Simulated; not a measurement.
# Neighbours in CaCu₅, shell by shell

CaCu₅ in the hexagonal space group P6/mmm, with a = 5.020 Å and c = 3.982 Å. This is the relaxed structure, by PBEsol.

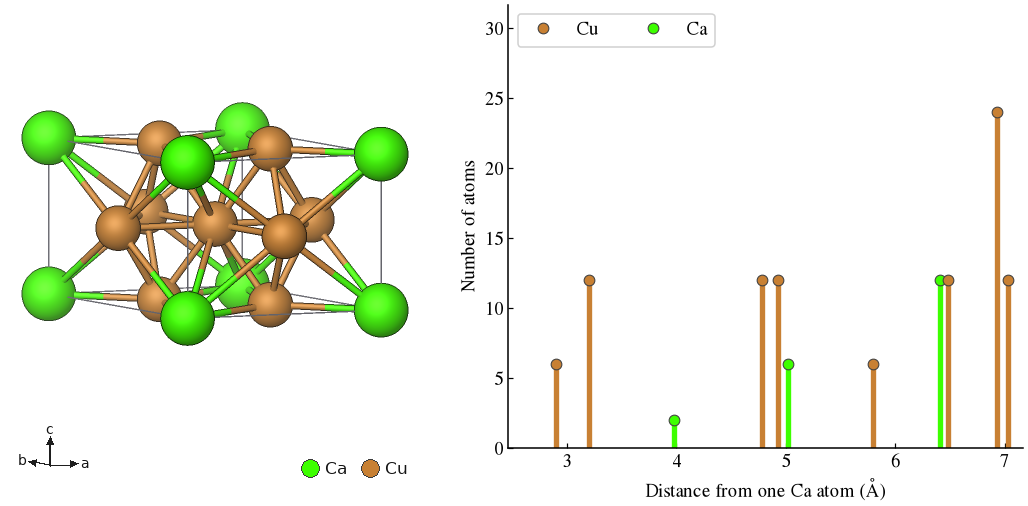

Counting outward from one Ca, the atoms come in shells: 6 Cu at 2.90 Å, 12 Cu at 3.20 Å, 2 Ca at 3.98 Å and 12 Cu at 4.78 Å. A pair distribution function has its peaks at these distances, each broadened by the atoms' motion. The nearest other Ca atoms lie 3.98 Å away, 1.37 times as far as the first shell.

```
distance (Å)  element  atoms
       2.898       Cu      6
       3.204       Cu     12
       3.982       Ca      2
       4.781       Cu     12
       4.925       Cu     12
       5.020       Ca      6
       5.796       Cu      6
       6.407       Ca     12
       6.479       Cu     12
       6.932       Cu     24
       7.032       Cu     12
```

The run says nothing on whether this crystal structure is the stable one.

Measured cost: 15 s on 4 threads of AMD EPYC 9R14 (Zen 4), shared host (cell relaxation, PBEsol, CaCu5, 6 atoms, k-mesh 9×9×10, cutoff 420 eV).
